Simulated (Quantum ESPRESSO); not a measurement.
## The states of the two spins in Cr2CdS4

Where do the states of the two spins of Cr2CdS4 lie?

Method: PBE with U = 3.5 eV on Cr d (ortho-atomic projectors); plane waves with GBRV 1.5 PBE potentials, no spin-orbit coupling, in Quantum ESPRESSO 7.5.

**1. The structure**

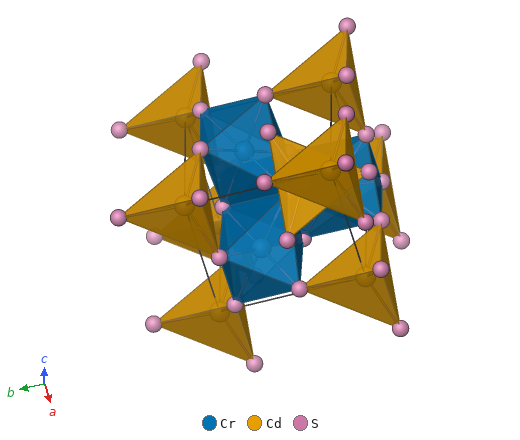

The cell as given, from a free direction (chromium blue, cadmium orange, sulfur pink). Some periodic images of atoms are drawn too.

The cell comes from the Crystallography Open Database.

**2. The magnetic state**

This state came out lowest in a comparison of starts that is told elsewhere.

The input, pw.in:

```
&CONTROL
  calculation = 'scf'
  prefix = 'pwscf'
  outdir = './tmp'
  pseudo_dir = './pseudo'
  disk_io = 'low'
/
&SYSTEM
  ibrav = 0
  celldm(1) = 8
  nat = 14
  ntyp = 3
  ecutwfc = 40
  ecutrho = 280
  nbnd = 92
  occupations = 'smearing'
  smearing = 'fd'
  degauss = 0.00734986
  nspin = 2
  starting_magnetization(1) = 0.2143
  starting_magnetization(2) = 0
  starting_magnetization(3) = 0
/
&ELECTRONS
  conv_thr = 2.8d-08
  electron_maxstep = 150
  mixing_beta = 0.3
/
ATOMIC_SPECIES
Cr     51.9961 cr_pbe_v1.5.uspp.F.UPF
Cd    112.4140 cd_pbe_v1.uspp.F.UPF
S      32.0600 s_pbe_v1.4.uspp.F.UPF
CELL_PARAMETERS alat
   0.0000000000000    1.2067554816095    1.2067554816095
   1.2067554816095    0.0000000000000    1.2067554816095
   1.2067554816095    1.2067554816095    0.0000000000000
ATOMIC_POSITIONS crystal
Cr      0.6250000000    0.6250000000    0.6250000000
Cr      0.1250000000    0.6250000000    0.6250000000
Cr      0.6250000000    0.6250000000    0.1250000000
Cr      0.6250000000    0.1250000000    0.6250000000
Cd      0.0000000000    0.0000000000    0.0000000000
Cd      0.2500000000    0.2500000000    0.2500000000
S       0.3893000000    0.3893000000    0.3893000000
S       0.4179000000    0.8607000000    0.8607000000
S       0.3893000000    0.3893000000    0.8321000000
S       0.8607000000    0.4179000000    0.8607000000
S       0.8321000000    0.3893000000    0.3893000000
S       0.8607000000    0.8607000000    0.8607000000
S       0.3893000000    0.8321000000    0.3893000000
S       0.8607000000    0.8607000000    0.4179000000
K_POINTS automatic
6 6 6 0 0 0
HUBBARD {ortho-atomic}
U Cr-3d 3.5000
```

The run is started by

```
> OMP_NUM_THREADS=1 mpirun -n 4 pw.x -nk 4 -in pw.in > pw.out
```

The program printed:

```text
Program PWSCF v.7.5 starts

     Message from routine setup:
     using ibrav=0 with symmetry is DISCOURAGED, use correct ibrav instead

     K-points division:     npool     =       4
     Subspace diagonalization in iterative solution of the eigenvalue problem:

     bravais-lattice index     =            0
     lattice parameter (alat)  =       8.0000  a.u.
     unit-cell volume          =    1799.5246 (a.u.)^3
     number of atoms/cell      =           14
     number of atomic types    =            3
     number of electrons       =       128.00
     number of Kohn-Sham states=           92
     kinetic-energy cutoff     =      40.0000  Ry
     charge density cutoff     =     280.0000  Ry
     scf convergence threshold =      2.8E-08
     mixing beta               =       0.3000
     number of iterations used =            8  plain     mixing
     Exchange-correlation=  SLA  PW   PBX  PBC
                           (   1   4   3   4   0   0   0)
     Hubbard projectors: ortho-atomic
     Hubbard parameters of DFT+U (Dudarev formulation) in eV:
     U(Cr-3d) =  3.5000

     Internal variables: lda_plus_u =T, lda_plus_u_kind = 0

     Internal variables: orbital_resolved =F, hub_pot_fix =F, apply_U = F

     celldm(1)=   8.000000  celldm(2)=   0.000000  celldm(3)=   0.000000
     celldm(4)=   0.000000  celldm(5)=   0.000000  celldm(6)=   0.000000

     crystal axes: (cart. coord. in units of alat)
               a(1) = (   0.000000   1.206755   1.206755 )
               a(2) = (   1.206755   0.000000   1.206755 )
               a(3) = (   1.206755   1.206755   0.000000 )

     reciprocal axes: (cart. coord. in units 2 pi/alat)
               b(1) = ( -0.414334  0.414334  0.414334 )
               b(2) = (  0.414334 -0.414334  0.414334 )
               b(3) = (  0.414334  0.414334 -0.414334 )

     PseudoPot. # 1 for Cr read from file:
     cr_pbe_v1.5.uspp.F.UPF
     Pseudo is Ultrasoft + core correction, Zval = 14.0

     PseudoPot. # 2 for Cd read from file:
     cd_pbe_v1.uspp.F.UPF
     Pseudo is Ultrasoft + core correction, Zval = 12.0

     PseudoPot. # 3 for S  read from file:
     s_pbe_v1.4.uspp.F.UPF
     Pseudo is Ultrasoft + core correction, Zval =  6.0

     atomic species   valence    mass     pseudopotential
     Cr               14.00    51.99610     Cr( 1.00)
     Cd               12.00   112.41400     Cd( 1.00)
     S                 6.00    32.06000     S ( 1.00)

     Starting magnetic structure
     atomic species   magnetization
     Cr              0.214
     Cd              0.000
     S               0.000

     48 Sym. Ops., with inversion, found (24 have fractional translation)

   Cartesian axes

     site n.     atom                  positions (alat units)
         1        Cr     tau(   1) = (   1.5084444   1.5084444   1.5084444  )
         2        Cr     tau(   2) = (   1.5084444   0.9050666   0.9050666  )
         3        Cr     tau(   3) = (   0.9050666   0.9050666   1.5084444  )
         4        Cr     tau(   4) = (   0.9050666   1.5084444   0.9050666  )
         5        Cd     tau(   5) = (   0.0000000   0.0000000   0.0000000  )
         6        Cd     tau(   6) = (   0.6033777   0.6033777   0.6033777  )
         7        S      tau(   7) = (   0.9395798   0.9395798   0.9395798  )
         8        S      tau(   8) = (   2.0773089   1.5429576   1.5429576  )
         9        S      tau(   9) = (   1.4739311   1.4739311   0.9395798  )
        10        S      tau(  10) = (   1.5429576   2.0773089   1.5429576  )
        11        S      tau(  11) = (   0.9395798   1.4739311   1.4739311  )
        12        S      tau(  12) = (   2.0773089   2.0773089   2.0773089  )
        13        S      tau(  13) = (   1.4739311   0.9395798   1.4739311  )
        14        S      tau(  14) = (   1.5429576   1.5429576   2.0773089  )

     number of k points=    16  Fermi-Dirac smearing, width (Ry)=  0.0073
                       cart. coord. in units 2pi/alat
        k(    1) = (   0.0000000   0.0000000   0.0000000), wk =   0.0046296
        k(    2) = (   0.0690557   0.0690557  -0.0690557), wk =   0.0370370
        k(    3) = (   0.1381114   0.1381114  -0.1381114), wk =   0.0370370
        k(    4) = (  -0.2071671  -0.2071671   0.2071671), wk =   0.0185185
        k(    5) = (   0.1381114  -0.0000000   0.0000000), wk =   0.0277778
        [... 11 further k-points ...]

     Dense  grid:   142463 G-vectors     FFT dimensions: (  80,  80,  80)

     Smooth grid:    61527 G-vectors     FFT dimensions: (  60,  60,  60)

     Check: negative core charge=   -0.000003
     Generating pointlists ...
     new r_m :   0.2355 (alat units)  1.8842 (a.u.) for type    1
     new r_m :   0.2402 (alat units)  1.9217 (a.u.) for type    2
     new r_m :   0.2355 (alat units)  1.8842 (a.u.) for type    3

     Initial potential from superposition of free atoms

     starting charge     122.9996, renormalised to     128.0000

     negative rho (up, down):  2.469E-02 2.368E-02

     STARTING HUBBARD OCCUPATIONS:

     =================== HUBBARD OCCUPATIONS ===================
     ------------------------ ATOM    1 ------------------------
     Tr[ns(  1)] (up, down, total) =   3.40000  0.00000  3.40000
     Atomic magnetic moment for atom   1 =   3.40000
     [... lines left out ...]
     ------------------------ ATOM    2 ------------------------
     Tr[ns(  2)] (up, down, total) =   3.40000  0.00000  3.40000
     Atomic magnetic moment for atom   2 =   3.40000
     [... lines left out ...]
     ------------------------ ATOM    3 ------------------------
     Tr[ns(  3)] (up, down, total) =   3.40000  0.00000  3.40000
     Atomic magnetic moment for atom   3 =   3.40000
     [... lines left out ...]
     ------------------------ ATOM    4 ------------------------
     Tr[ns(  4)] (up, down, total) =   3.40000  0.00000  3.40000
     Atomic magnetic moment for atom   4 =   3.40000
     [... lines left out ...]
     Number of occupied Hubbard levels =   13.6000

     Atomic wfc used for Hubbard projectors are orthogonalized

     Starting wfcs are   90 randomized atomic wfcs +    2 random wfcs

     Self-consistent Calculation

     iteration #  1     ecut=    40.00 Ry     beta= 0.30
     Davidson diagonalization with overlap
     ethr =  1.00E-02,  avg # of iterations =  6.4

     =================== HUBBARD OCCUPATIONS ===================
     ------------------------ ATOM    1 ------------------------
     Tr[ns(  1)] (up, down, total) =   3.50519  0.34784  3.85303
     Atomic magnetic moment for atom   1 =   3.15735
     [... lines left out ...]
     ------------------------ ATOM    2 ------------------------
     Tr[ns(  2)] (up, down, total) =   3.50519  0.34784  3.85303
     Atomic magnetic moment for atom   2 =   3.15735
     [... lines left out ...]
     ------------------------ ATOM    3 ------------------------
     Tr[ns(  3)] (up, down, total) =   3.50519  0.34784  3.85303
     Atomic magnetic moment for atom   3 =   3.15735
     [... lines left out ...]
     ------------------------ ATOM    4 ------------------------
     Tr[ns(  4)] (up, down, total) =   3.50519  0.34784  3.85303
     Atomic magnetic moment for atom   4 =   3.15735
     [... lines left out ...]
     Number of occupied Hubbard levels =   15.4121

     negative rho (up, down):  2.314E-02 2.405E-02

     total energy              =   -1123.78013182 Ry
     estimated scf accuracy    <       3.04754069 Ry

     total magnetization       =    12.00 Bohr mag/cell
     absolute magnetization    =    13.66 Bohr mag/cell

     iteration #  2     ecut=    40.00 Ry     beta= 0.30
     Davidson diagonalization with overlap
     ethr =  2.38E-03,  avg # of iterations =  2.2

     negative rho (up, down):  2.219E-02 2.475E-02

     total energy              =   -1124.28309291 Ry
     estimated scf accuracy    <       0.33699853 Ry

     total magnetization       =    12.00 Bohr mag/cell
     absolute magnetization    =    14.60 Bohr mag/cell

     [... further iterations left out ...]

     iteration # 14     ecut=    40.00 Ry     beta= 0.30
     Davidson diagonalization with overlap
     ethr =  3.23E-11,  avg # of iterations =  3.0

     negative rho (up, down):  2.158E-02 4.144E-02

     total energy              =   -1124.39321745 Ry
     estimated scf accuracy    <       0.00000003 Ry

     total magnetization       =    12.00 Bohr mag/cell
     absolute magnetization    =    14.97 Bohr mag/cell

     iteration # 15     ecut=    40.00 Ry     beta= 0.30
     Davidson diagonalization with overlap
     ethr =  2.64E-11,  avg # of iterations =  2.0

     negative rho (up, down):  2.158E-02 4.144E-02

     Magnetic moment per site  (integrated on atomic sphere of radius R)
     atom   1 (R=0.236)  charge= 11.8746  magn=  2.9603
     atom   2 (R=0.236)  charge= 11.8746  magn=  2.9603
     atom   3 (R=0.236)  charge= 11.8746  magn=  2.9603
     atom   4 (R=0.236)  charge= 11.8746  magn=  2.9603
     atom   5 (R=0.240)  charge=  9.5484  magn= -0.0008
     atom   6 (R=0.240)  charge=  9.5484  magn= -0.0008
     atom   7 (R=0.236)  charge=  4.2007  magn= -0.1365
     atom   8 (R=0.236)  charge=  4.2007  magn= -0.1365
     atom   9 (R=0.236)  charge=  4.2007  magn= -0.1365
     atom  10 (R=0.236)  charge=  4.2007  magn= -0.1365
     atom  11 (R=0.236)  charge=  4.2007  magn= -0.1365
     atom  12 (R=0.236)  charge=  4.2007  magn= -0.1365
     atom  13 (R=0.236)  charge=  4.2007  magn= -0.1365
     atom  14 (R=0.236)  charge=  4.2007  magn= -0.1365

     End of self-consistent calculation

     =================== HUBBARD OCCUPATIONS ===================
     ------------------------ ATOM    1 ------------------------
     Tr[ns(  1)] (up, down, total) =   3.84759  0.51037  4.35796
     Atomic magnetic moment for atom   1 =   3.33722
     [... lines left out ...]
     ------------------------ ATOM    2 ------------------------
     Tr[ns(  2)] (up, down, total) =   3.84759  0.51037  4.35796
     Atomic magnetic moment for atom   2 =   3.33722
     [... lines left out ...]
     ------------------------ ATOM    3 ------------------------
     Tr[ns(  3)] (up, down, total) =   3.84759  0.51037  4.35796
     Atomic magnetic moment for atom   3 =   3.33722
     [... lines left out ...]
     ------------------------ ATOM    4 ------------------------
     Tr[ns(  4)] (up, down, total) =   3.84759  0.51037  4.35796
     Atomic magnetic moment for atom   4 =   3.33722
     [... lines left out ...]
     Number of occupied Hubbard levels =   17.4318

     [... lines left out ...]
     the Fermi energy is     8.6676 ev

!    total energy              =   -1124.39321754 Ry
     estimated scf accuracy    <          1.2E-09 Ry
     smearing contrib. (-TS)   =      -0.00008330 Ry
     internal energy E=F+TS    =   -1124.39313423 Ry

     The total energy is F=E-TS. E is the sum of the following terms:
     one-electron contribution =    -551.69415982 Ry
     hartree contribution      =     337.01911369 Ry
     xc contribution           =    -237.05611249 Ry
     ewald contribution        =    -673.16901777 Ry
     Hubbard energy            =       0.50704215 Ry

     total magnetization       =    12.00 Bohr mag/cell
     absolute magnetization    =    14.97 Bohr mag/cell

     convergence has been achieved in  15 iterations

=------------------------------------------------------------------------------=
   JOB DONE.
=------------------------------------------------------------------------------=
```

Elapsed: 8.8 min, on 4 MPI ranks of Arm Neoverse N1, shared host; peak memory 1.6 GiB; 35 min of CPU time.

Spin moment in the atom's sphere by atom:

```
atom  spin moment in the atom's sphere (μB)
 Cr1                                   2.96
 Cr2                                   2.96
 Cr3                                   2.96
 Cr4                                   2.96
 Cd5                                   0.00
 Cd6                                   0.00
  S7                                  -0.14
  S8                                  -0.14
  S9                                  -0.14
 S10                                  -0.14
 S11                                  -0.14
 S12                                  -0.14
 S13                                  -0.14
 S14                                  -0.14
```

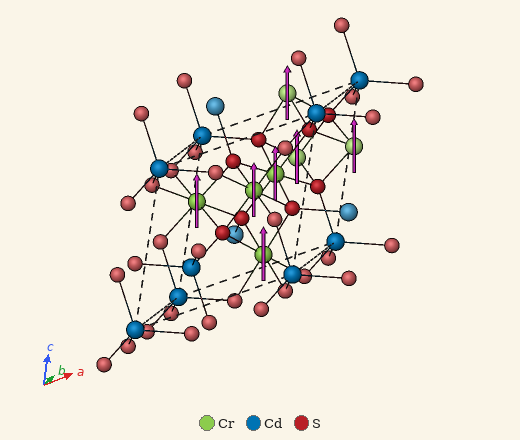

Spin moment in the atom's sphere as arrows, the longest 2.96 μB. Up and down stand for the sign. Arrows give size and sign along the axis of quantisation, drawn up and down the page. Some periodic images of atoms are drawn too.

Numbers from this step:

```
smearing term TS       : 0.001133 eV
magnetization          : 12 μB
absolute magnetization : 14.97 μB
final state            : ferromagnetic
```

(Continued in part 2 of 2.)

[Logs and program files are shortened in this print: banners, set-up blocks, solver, clock and traceback lines can be left out without a mark of their own.]

[Logs are printed without paths, hosts, clocks, repeated set-up lines and the standing remarks that a program may print on its own settings, such as how far it seeks lower states.]

[Hosts, paths, dates, database ids (printed as entryN), source tags and the programs' standing remarks are cut or masked in the printed files.]

[Where a cell is said to come from a database of computed structures, the database is the Materials Project.]
